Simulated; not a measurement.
**C3H3ClMgO2: single-point calculation**

- system: C3H3ClMgO2
- method: RKS SPW92 (LDA)/def2-TZVPP

The geometry comes from this level: PBE0-D4/def2-TZVP.

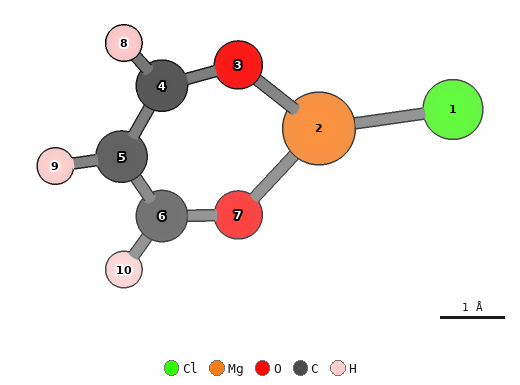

Figure 1. The structure (ball-and-stick view, seen at an oblique angle; atoms are numbered from 1 in the order of the input). Sticks mark near contacts. Bond lengths as drawn: Cl–Mg 2.19 Å, C–C 1.39 Å, C–H 1.08 to 1.10 Å, C–O 1.26 Å and Mg–O 1.93 Å.

## Key numbers

```tsv
quantity	value
outcome	converged
total energy	−25104.3543 eV
SCF solution under orbital rotations	stable
HOMO	−6.87 eV
LUMO	−3.48 eV
hardware	4 threads of Arm Neoverse V1, 23 GiB of memory available, shared host
wall time	2 s (CPU time 7 s)
peak memory	0.4 GiB
```

## Input file
```yaml
crystal:
  periodic: [false, false, false]
  atoms:
    - {symbol: Cl, position_ang: [1.607436, -3.748832, -0.752984]}
    - {symbol: Mg, position_ang: [0.762027, -1.768771, -0.353968]}
    - {symbol: O, position_ang: [-0.822921, -1.174642, 0.578231]}
    - {symbol: C, position_ang: [-1.165377, 0.033360, 0.714574]}
    - {symbol: C, position_ang: [-0.485482, 1.150379, 0.232437]}
    - {symbol: C, position_ang: [0.704502, 1.074250, -0.489085]}
    - {symbol: O, position_ang: [1.327928, 0.022651, -0.806283]}
    - {symbol: H, position_ang: [-2.094511, 0.212120, 1.270876]}
    - {symbol: H, position_ang: [-0.903563, 2.128382, 0.428708]}
    - {symbol: H, position_ang: [1.153060, 2.019905, -0.819604]}
basis:
  gaussian: {orbitals: def2-TZVPP}
hamiltonian: {xc: lda}
output: {orbitals: {seedname: orbitals}}
```

Launch command:
```bash
dft run in.yaml --threads 4 --pin off --events-out ev --progress --plain --max-ram 11315MiB
```

## Output
```
Functional definition: SPW92
  name "SPW92"
  cite "Dirac, Proc. Camb. Phil. Soc. 26, 376 (1930) doi:10.1017/S0305004100016108"
  cite "Slater, Phys. Rev. 81, 385 (1951) doi:10.1103/PhysRev.81.385"
  cite "Perdew & Wang, Phys. Rev. B 45, 13244 (1992) doi:10.1103/PhysRevB.45.13244"
  exchange = slater_x
  correlation = pw_c
1601 factors; their error is unknown
mean field evaluation 1: about -25091.8128 eV, gradient 7.9e1 eV
mean field evaluation 2: about -25065.7075 eV, gradient 1.4e2 eV
mean field evaluation 4: about -25103.8288 eV, gradient 1.6e1 eV
mean field evaluation 8: about -25104.3863 eV, gradient 9.1e-2 eV
mean field evaluation 16: about -25104.3542 eV, gradient 7.0e-4 eV
mean field -25104.35422207 eV, -922.5680013185 hartree, gradient 2.0e-5 eV, S^2 0.000000; 0 other end points of the search recorded, 0 dependent functions left out
reference -25104.35426810 eV, -922.5680030101 hartree; 33, 33 occupied and 238, 238 virtual orbitals, 1601 factors
Total energy: -25104.35426810 eV, -922.5680030101 hartree
```

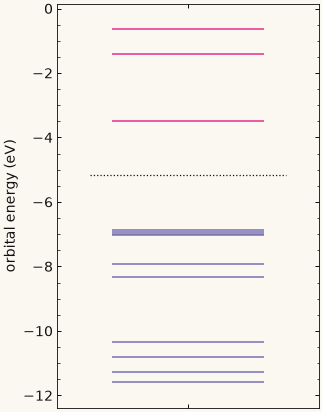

Figure 2. Orbital energies near the frontier; the dotted line parts filled from empty levels, and levels within 0.02 eV of each other stand side by side. Highest filled −6.87 eV, lowest empty −3.48 eV, 3.39 eV apart.
